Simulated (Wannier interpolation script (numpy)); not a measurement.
# The intrinsic spin Hall effect of TiOs

TiOs (space group Pm3̄m, No. 221), with a = 3.080 Å. PBE with spin–orbit coupling in the unnamed code, Wannier interpolation from 5 × 5 × 5 to 80 × 80 × 80 k-points, with Fermi occupations at 300 K. σ^z_xy is the flow along x of spin along z, driven by a field along y. Values are in (ħ/e) S/cm and double in the other common unit, ħ/2e. In this cubic crystal one number holds for every such set of perpendicular axes, up to the sign.

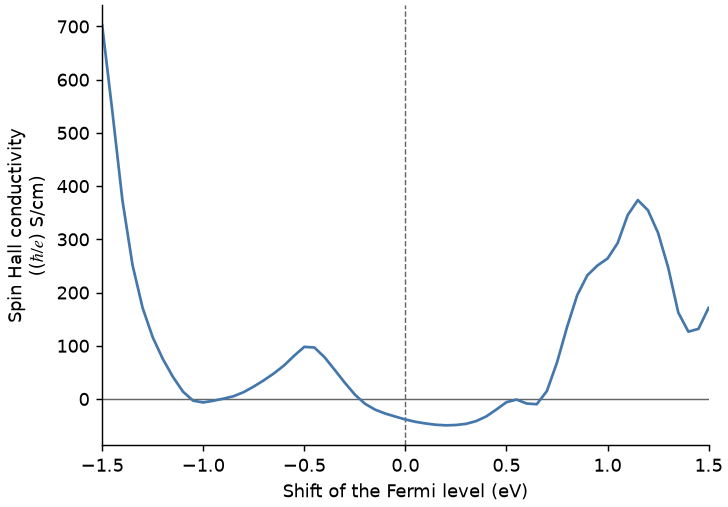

At the Fermi level the spin Hall conductivity is −38 (ħ/e) S/cm. A shift by up to 0.1 eV either way takes it anywhere between −46 and −27 (ħ/e) S/cm. The curve lies farthest from zero at −1.50 eV, the edge of the range, with 702 (ħ/e) S/cm. Quantum ESPRESSO, with its own potentials, gives −35 (ħ/e) S/cm for the same cell, so the digits say more than the method can. Small kinks in the curve can come from the finite mesh. The shift moves the filling alone; the bands stay those of the pure crystal. Only the intrinsic part is computed, which comes from the bands of the perfect crystal; scattering at impurities adds to it in experiment.

The run (Wannier interpolation script, sums over meshes up to 80×80×80, PBE, spin-orbit, TiOs, 2 atoms, k-mesh 5×5×5, cutoff 420 eV) took 73 s on 2 threads of Arm Neoverse V2, shared host. The earlier runs whose files it reads are not counted.
